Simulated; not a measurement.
# BGeNH+ (singlet): trial inputs and their diagnosis

4 inputs are run for BGeNH+ (singlet) as typed; the log has to tell whether the result can be used and what must change.

Program: an electronic-structure code, Gaussian basis. Level of theory: the settings change from run to run. These are calculated values, not measurements.

18 further runs of the same task are left out: 6 that didn't finish, 12 set aside as unsound or not needed.

**1. What is computed**

The geometry is a PBE0/def2-TZVP stationary point (not a proven minimum) of the parent state, kept for this charge and spin. No spin-orbit coupling is included. The filled d shell of Ge may be among the frozen orbitals whatever the setting's name suggests; the logs give the count.

4 atoms, charge 1, spin multiplicity 1.

Atoms are counted from 1 here; the program's logs count them from 0.

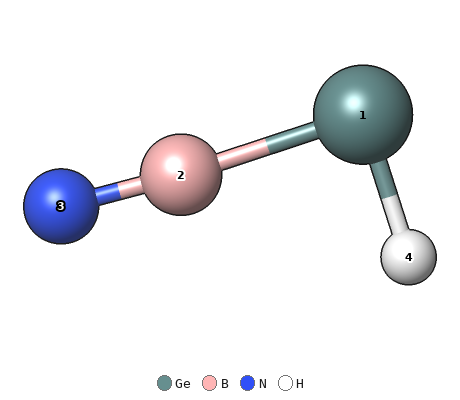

The structure; germanium teal, boron pink, nitrogen blue, hydrogen white; atoms are numbered from 1 in the order of the file.

**2. Try 1**

in.yaml reads:

```yaml
crystal:
  periodic: [false, false, false]
  atoms:
    - {symbol: Ge, position_ang: [0.000000, -0.030376, 0.698274]}
    - {symbol: B, position_ang: [0.000000, 0.043546, -1.332114]}
    - {symbol: N, position_ang: [0.000000, 0.011842, -2.646111]}
    - {symbol: H, position_ang: [0.000000, 1.557476, 0.736277]}
basis:
  gaussian: {orbitals: cc-pVDZ}
total_charge: 1
magnetization: {spin_polarized: true, initial_magnetization: 0}
hamiltonian: {xc: hf}
scf: {lower_state_search: off}
symmetry: c1
output: {forces: true, orbitals: {seedname: orbitals}}
```

Run with:

```bash
dft run in.yaml --threads 1 --pin off --events-out ev --progress --plain --max-ram 2393MiB
```

The program printed:

```text
Error: YAML parse error: error: line 14 column 1: unknown field `symmetry`, expected one of crystal, accuracy, basis, kpoints, hamiltonian, magnetization, projection, total_charge, correlation, batch, efield, external_charges, scf, relax, neb, saddle, md, ramp, phonons, dielectric, real_time, elastic, magnetic_configurations, gw, evaluate, workflow, output, checkpoint, execution
  --> <input>:14:1
   |
12 | hamiltonian: {xc: hf}
13 | scf: {lower_state_search: off}
14 | symmetry: c1
   | ^ unknown field `symmetry`, expected one of crystal, accuracy, basis, kpoints, hamiltonian, magnetization, projection, total_charge, correlation, batch, efield, external_charges, scf, relax, neb, saddle, md, ramp, phonons, dielectric, real_time, elastic, magnetic_configurations, gw, evaluate, workflow, output, checkpoint, execution
15 | output: {forces: true, orbitals: {seedname: orbitals}}
   |
```

It took 0.03 s on 1 thread of Arm Neoverse V2, shared host.

**Diagnosis.** The run was refused. The input holds a key that the program doesn't read here. To mend it, remove it or spell it as the reference does.

**3. Try 2**

in.yaml reads:

```yaml
crystal:
  periodic: [false, false, false]
  atoms:
    - {symbol: Ge, position_ang: [0.000000, -0.030376, 0.698274]}
    - {symbol: B, position_ang: [0.000000, 0.043546, -1.332114]}
    - {symbol: N, position_ang: [0.000000, 0.011842, -2.646111]}
    - {symbol: H, position_ang: [0.000000, 1.557476, 0.736277]}
basis:
  gaussian: {orbitals: def2-TZVPP, point_charges: [{charge: -1.00, position_ang: [3.465, 0.305, 0.175]}]}
total_charge: 1
correlation: {method: fci, electrons: all}
output: {forces: true}
```

The command is unchanged.

The program printed:

```text
Functional definition: HF
  name "HF"
  cite "Fock, Z. Phys. 61, 126 (1930) doi:10.1007/BF01340294"
  parent pbe
  exchange = exact_x
  correlation = 0
1515 factors; integrals over basis functions are off by at most 2.5e-7 eV
mean field evaluation 1: about -58607.9723 eV, gradient 8.7e1 eV
mean field evaluation 2: about -58608.1068 eV, gradient 8.7e1 eV
mean field evaluation 4: about -58620.0173 eV, gradient 5.0e1 eV
mean field evaluation 8: about -58632.8500 eV, gradient 1.3e1 eV
mean field evaluation 16: about -58634.0898 eV, gradient 2.8e-1 eV
mean field evaluation 32: about -58634.0903 eV, gradient 1.7e-1 eV
mean field evaluation 64: about -58615.0788 eV, gradient 2.4e1 eV
mean field evaluation 96: about -58620.0022 eV, gradient 1.6e1 eV
mean field evaluation 128: about -58634.0641 eV, gradient 1.8e0 eV
mean field evaluation 160: about -58634.0929 eV, gradient 1.1e-3 eV
mean field -58634.09285670 eV, -2154.7631688682 hartree, gradient 2.3e-6 eV, S^2 0.000000; 5 other end points of the search recorded, 0 dependent functions left out; unrestricted orbitals would lower it
unrestricted determinant -58636.21405410 eV, -2154.8411214349 hartree, S^2 1.4758
reference -58634.09285670 eV, -2154.7631688682 hartree; 22, 22 occupied and 102, 102 virtual orbitals, 1515 factors
Error: with the densities for the forces the run needs 19.01 GiB of the host's memory, and 2.33 GiB are given
refused for memory
```

It took 14 s on 1 thread of Arm Neoverse V2, shared host; peak memory 0.32 GiB.

**Diagnosis.** The run was refused for memory. The method is too large for the memory allowed. Cure: freeze cores, shrink the basis or take a lower level.

**4. Try 3**

in.yaml reads:

```yaml
crystal:
  periodic: [false, false, false]
  atoms:
    - {symbol: Ge, position_ang: [0.000000, -0.030376, 0.698274]}
    - {symbol: B, position_ang: [0.000000, 0.043546, -1.332114]}
    - {symbol: N, position_ang: [0.000000, 0.011842, -2.646111]}
    - {symbol: H, position_ang: [0.000000, 1.557476, 0.736277]}
basis:
  gaussian: {orbitals: STO-3G}
total_charge: 1
magnetization: {spin_polarized: true, initial_magnetization: 0}
correlation: {method: ccsdtq, electrons: outside_noble_gas}
scf: {lower_state_search: off}
symmetry: c1
```

Same command.

The program printed:

```text
Error: YAML parse error: error: line 14 column 1: unknown field `symmetry`, expected one of crystal, accuracy, basis, kpoints, hamiltonian, magnetization, projection, total_charge, correlation, batch, efield, external_charges, scf, relax, neb, saddle, md, ramp, phonons, dielectric, real_time, elastic, magnetic_configurations, gw, evaluate, workflow, output, checkpoint, execution
  --> <input>:14:1
   |
12 | correlation: {method: ccsdtq, electrons: outside_noble_gas}
13 | scf: {lower_state_search: off}
14 | symmetry: c1
   | ^ unknown field `symmetry`, expected one of crystal, accuracy, basis, kpoints, hamiltonian, magnetization, projection, total_charge, correlation, batch, efield, external_charges, scf, relax, neb, saddle, md, ramp, phonons, dielectric, real_time, elastic, magnetic_configurations, gw, evaluate, workflow, output, checkpoint, execution
```

Run time: 0.03 s. Hardware: 1 thread of Arm Neoverse V2, shared host.

What is wrong: The run was refused. The input holds a key that the program doesn't read here. Cure: remove it or spell it as the reference does.

**5. Try 4**

in.yaml reads:

```yaml
crystal:
  periodic: [false, false, false]
  atoms:
    - {symbol: Ge, position_ang: [0.000000, -0.030376, 0.698274]}
    - {symbol: B, position_ang: [0.000000, 0.043546, -1.332114]}
    - {symbol: N, position_ang: [0.000000, 0.011842, -2.646111]}
    - {symbol: H, position_ang: [0.000000, 1.557476, 0.736277]}
basis:
  gaussian: {orbitals: def2-TZVPP}
total_charge: 1
magnetization: {spin_polarized: false}
correlation: {method: ccsdtq, electrons: all}
```

The command is unchanged.

The program printed:

```text
Functional definition: HF
  name "HF"
  cite "Fock, Z. Phys. 61, 126 (1930) doi:10.1007/BF01340294"
  parent pbe
  exchange = exact_x
  correlation = 0
1515 factors; integrals over basis functions are off by at most 2.1e-7 eV
mean field evaluation 1: about -58603.9067 eV, gradient 8.5e1 eV
mean field evaluation 2: about -58604.0476 eV, gradient 8.5e1 eV
mean field evaluation 4: about -58615.9961 eV, gradient 4.9e1 eV
mean field evaluation 8: about -58628.4695 eV, gradient 1.3e1 eV
mean field evaluation 16: about -58629.8016 eV, gradient 1.8e-1 eV
mean field evaluation 32: about -58629.5071 eV, gradient 5.2e0 eV
mean field evaluation 64: about -58629.7838 eV, gradient 1.1e0 eV
mean field evaluation 96: about -58620.1198 eV, gradient 3.1e1 eV
mean field evaluation 128: about -58617.0774 eV, gradient 1.6e1 eV
mean field evaluation 160: about -58629.7907 eV, gradient 2.7e-1 eV
mean field evaluation 192: about -58626.0714 eV, gradient 3.1e0 eV
mean field evaluation 224: about -58614.9816 eV, gradient 2.1e1 eV
mean field evaluation 256: about -58629.6010 eV, gradient 3.0e0 eV
mean field evaluation 288: about -58623.9119 eV, gradient 1.3e-2 eV
mean field evaluation 320: about -58625.5997 eV, gradient 8.8e0 eV
mean field evaluation 352: about -58626.6060 eV, gradient 2.1e0 eV
mean field evaluation 384: about -58626.2112 eV, gradient 2.1e0 eV
mean field evaluation 416: about -58627.7279 eV, gradient 1.9e1 eV
mean field evaluation 448: about -58619.9080 eV, gradient 1.2e0 eV
mean field evaluation 480: about -58614.8902 eV, gradient 1.4e1 eV
mean field evaluation 512: about -58613.5352 eV, gradient 3.4e0 eV
mean field evaluation 544: about -58621.3529 eV, gradient 1.4e1 eV
mean field evaluation 576: about -58612.5747 eV, gradient 1.7e1 eV
mean field evaluation 608: about -58617.5306 eV, gradient 4.4e1 eV
mean field evaluation 640: about -58617.7561 eV, gradient 1.2e-2 eV
mean field evaluation 672: about -58629.8031 eV, gradient 4.6e-2 eV
mean field evaluation 704: about -58626.3669 eV, gradient 1.6e-3 eV
mean field -58629.80323212 eV, -2154.6055280725 hartree, gradient 2.4e-6 eV, S^2 0.000000; 9 other end points of the search recorded, 0 dependent functions left out; unrestricted orbitals would lower it
mean field evaluation 736: about -58629.7946 eV, gradient 4.1e-1 eV
mean field evaluation 768: about -58629.7977 eV, gradient 4.0e-1 eV
mean field evaluation 800: about -58631.8875 eV, gradient 4.7e-1 eV
mean field evaluation 832: about -58627.5583 eV, gradient 1.0e1 eV
mean field evaluation 864: about -58631.8962 eV, gradient 1.7e-1 eV
mean field evaluation 896: about -58631.3720 eV, gradient 6.2e-2 eV
mean field evaluation 928: about -58631.3373 eV, gradient 5.0e0 eV
mean field evaluation 960: about -58631.2447 eV, gradient 4.2e-1 eV
mean field evaluation 992: about -58629.7561 eV, gradient 1.6e0 eV
determinant -58629.80323212 eV, -2154.6055280725 hartree, with singles and doubles -58647.83898488 eV, -2155.2683297612 hartree
Error: SIGTERM received: run cancelled behind 1013 evaluations of the mean field
```

Wall time 82 s (1 thread of Arm Neoverse V2, shared host).

Diagnosis: The run was cut at its time limit. The job is too large for the time given. Cure: a smaller basis or space, or a lower level; a longer limit helps only where the log shows it near its end.

**6. How the runs ended**

| try | level | ended | cause | time |
| --- | --- | --- | --- | --- |
| 1 | HF/cc-pVDZ | refused | the input holds a key that the program doesn't read here | 0.03 s |
| 2 | FCI/def2-TZVPP | out of memory | the method is too large for the memory allowed | 14 s |
| 3 | CCSDTQ on UHF/STO-3G | refused | the input holds a key that the program doesn't read here | 0.03 s |
| 4 | CCSDTQ on RHF/def2-TZVPP | cut at its time limit | the job is too large for the time given | 82 s |

2 refused, 1 out of memory, 1 cut at its time limit.
